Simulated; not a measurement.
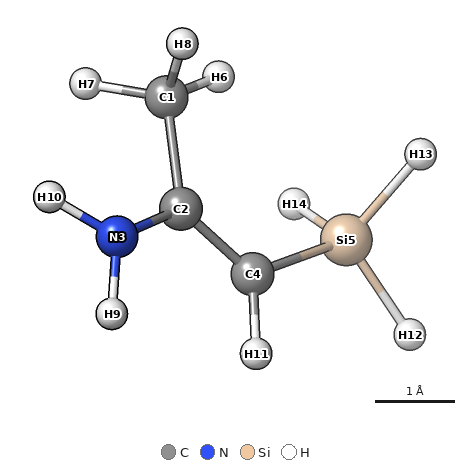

*The structure as given in the input (ball-and-stick view, seen at a tilt; atoms are numbered from 1 in the order of the input).*

Bond lengths as drawn: C–C 1.35 to 1.50 Å, C–H 1.09 to 1.10 Å, C–N 1.38 Å, C–Si 1.84 Å, H–N 1.01 Å and H–Si 1.49 Å.

**C3H9NSi: single-point calculation**

System: C3H9NSi, multiplicity 7.
Method: UKS r2SCAN0-d3bj/6-31G*.

Some settings of this run were made unusual or wrong on purpose. The geometry comes from this level: PBE0-D4/def2-TZVP. Figures and captions count atoms from 1; the log counts them from 0 in places.

What the program printed
```
Warning: the engine holds no damping parameters fitted to this dispersion correction and functional, so the run takes those fitted to r2scan0 beside the three-body term, which d3bj leaves out (hamiltonian.dispersion, under Limitations)
Functional definition: r2SCAN0
  name "r2SCAN0"
  cite "Bursch, Neugebauer, Ehlert & Grimme, J. Chem. Phys. 156, 134105 (2022) doi:10.1063/5.0086040"
  cite "Furness, Kaplan, Ning, Perdew & Sun, J. Phys. Chem. Lett. 11, 8208 (2020) doi:10.1021/acs.jpclett.0c02405"
  cite "Furness, Kaplan, Ning, Perdew & Sun, J. Phys. Chem. Lett. 11, 9248 (2020) doi:10.1021/acs.jpclett.0c03077"
  parent r2scan
  parameter a = 0.25
  parameter k0 = 0.174
  parameter k1 = 0.065
  parameter a1 = 4.9479
  exchange = (1 - a)*r2scan_x(k0 = k0, k1 = k1, a1 = a1) + a*exact_x
  correlation = r2scan_c
1022 factors; integrals over basis functions are off by at most 8.9e-4 eV
mean field evaluation 1: about -12590.3457 eV, gradient 4.0e1 eV
mean field evaluation 2: about -12546.9513 eV, gradient 8.1e1 eV
mean field evaluation 4: about -12598.0627 eV, gradient 1.4e1 eV
mean field evaluation 8: about -12599.2853 eV, gradient 1.9e0 eV
mean field evaluation 16: about -12599.5253 eV, gradient 5.1e-1 eV
mean field evaluation 32: about -12598.9154 eV, gradient 5.7e0 eV
mean field -12599.53699736 eV, -463.0244443801 hartree, gradient 1.5e-5 eV, S^2 12.013193; 6 other end points of the search recorded, 0 dependent functions left out
the calculation of the forces begins
reference -12599.53700892 eV, -463.0244448049 hartree; 27, 21 occupied and 70, 76 virtual orbitals, 1022 factors
Total energy: -12599.64005706 eV, -463.0282317543 hartree
Atom 0 at    -1.348328    -0.500414     0.431480 Å, force    -0.032261    -0.564575     0.369877 eV/Å
Atom 1 at     0.113274    -0.320099     0.692163 Å, force    -6.192688    -2.705027     2.816676 eV/Å
Atom 2 at     0.511095    -0.803829     1.917262 Å, force     0.909663     0.466566     0.829437 eV/Å
Atom 3 at     0.947994     0.308226    -0.158729 Å, force     3.858114     0.314575     0.510326 eV/Å
Atom 4 at     0.469774     1.074948    -1.761861 Å, force    -5.953647    -0.559995    -0.459043 eV/Å
Atom 5 at    -1.640547    -0.099193    -0.537888 Å, force     0.234266     0.164107    -0.156691 eV/Å
Atom 6 at    -1.615920    -1.562074     0.450157 Å, force    -0.158667    -0.200538     0.044516 eV/Å
Atom 7 at    -1.937349     0.002023     1.204116 Å, force    -0.117275     0.115949     0.187699 eV/Å
Atom 8 at     1.501232    -0.889829     2.073664 Å, force     0.280076    -0.089045     0.097585 eV/Å
Atom 9 at    -0.037210    -1.543572     2.321755 Å, force    -0.104708    -0.324998    -0.079950 eV/Å
Atom 10 at     1.994007     0.382157     0.135607 Å, force     1.289775     0.415621    -0.677447 eV/Å
Atom 11 at     1.688884     1.635671    -2.405118 Å, force     3.819759     2.603004    -3.296317 eV/Å
Atom 12 at    -0.518848     2.184371    -1.617635 Å, force     0.924494     1.401325     0.412737 eV/Å
Atom 13 at    -0.140955     0.102616    -2.716274 Å, force     1.243100    -1.036970    -0.599405 eV/Å
Dipole moment:     0.374648    -0.569084     0.857240 e Å
```

This output came from the following input.

Input
```yaml
crystal:
  periodic: [false, false, false]
  atoms:
    - {symbol: C, position_ang: [-1.348328, -0.500414, 0.431480]}
    - {symbol: C, position_ang: [0.113274, -0.320099, 0.692163]}
    - {symbol: N, position_ang: [0.511095, -0.803829, 1.917262]}
    - {symbol: C, position_ang: [0.947994, 0.308226, -0.158729]}
    - {symbol: Si, position_ang: [0.469774, 1.074948, -1.761861]}
    - {symbol: H, position_ang: [-1.640547, -0.099193, -0.537888]}
    - {symbol: H, position_ang: [-1.615920, -1.562074, 0.450157]}
    - {symbol: H, position_ang: [-1.937349, 0.002023, 1.204116]}
    - {symbol: H, position_ang: [1.501232, -0.889829, 2.073664]}
    - {symbol: H, position_ang: [-0.037210, -1.543572, 2.321755]}
    - {symbol: H, position_ang: [1.994007, 0.382157, 0.135607]}
    - {symbol: H, position_ang: [1.688884, 1.635671, -2.405118]}
    - {symbol: H, position_ang: [-0.518848, 2.184371, -1.617635]}
    - {symbol: H, position_ang: [-0.140955, 0.102616, -2.716274]}
basis:
  gaussian: {orbitals: "6-31G*"}
magnetization: {spin_polarized: true, initial_magnetization: 6}
hamiltonian: {xc: {name: r2SCAN0}, dispersion: d3bj}
output: {forces: true}
```

Command:
```bash
dft run in.yaml --threads 4 --pin off --events-out ev --progress --plain --max-ram 10444MiB
```

Outcome

- outcome: converged
- total energy: −12599.6401 eV
- mean-field energy: −12599.5370 eV
- dispersion energy: −0.1030 eV
- ⟨S²⟩: 12.013
- SCF solution under orbital rotations: stable
- largest force (length of the vector): 7.321 eV/Å
- dipole moment: 5.26 D
- hardware: 4 CPU threads, shared host
- wall time: 9.5 s (CPU time 35 s)
- peak memory: 0.36 GiB

What went wrong

This input holds a deliberate fault: spin. The program still converged, but the numbers can't be taken as results for the intended system. The program warns: the dispersion correction has no parameters fitted for this combination and takes those fitted for R2SCAN0 with other terms.
